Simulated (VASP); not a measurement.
# Ti₃Sn: density of states

Ti₃Sn, orthorhombic, space group Cmcm (No. 63), with a = 5.617 Å, b = 10.278 Å and c = 4.638 Å. An LDA calculation by VASP (7 × 7 × 7 k-points). Zero is the Fermi level.

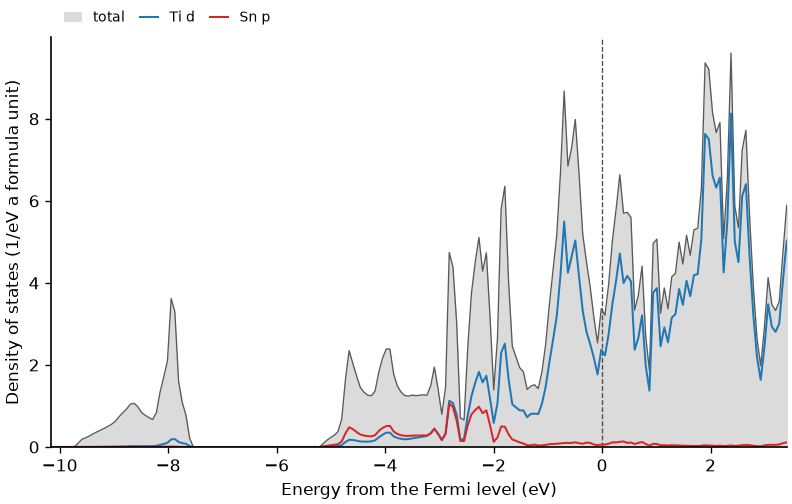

At the Fermi level there are 3.4 states per eV and formula unit; within 0.3 eV of it the states are mostly Ti d (about 70 %). From about −5.1 eV up to zero the filled states follow one another without a break and hold 14 electrons a formula unit; taken together they are mainly Ti d (about 45 %). The next group, from −9.7 to −7.6 eV, holds 2 electrons: mostly Sn s (about 55 %). The run's other 34 electrons a formula unit lie deeper. The curves by orbital and the shares of the total count only what lies inside spheres round the atoms; the rest lies between them. Spin–orbit coupling is left out; with Sn in the crystal it would split and shift some of these bands. Ti₃Sn is reported in other crystal structures too.

Cost of the run (VASP, SCF and DOS, LDA, Ti3Sn, 8 atoms, k-mesh 7×7×7, cutoff 400 eV): 57 s of wall time on 4 MPI ranks of AMD EPYC 9R45 (Zen 5), shared host.
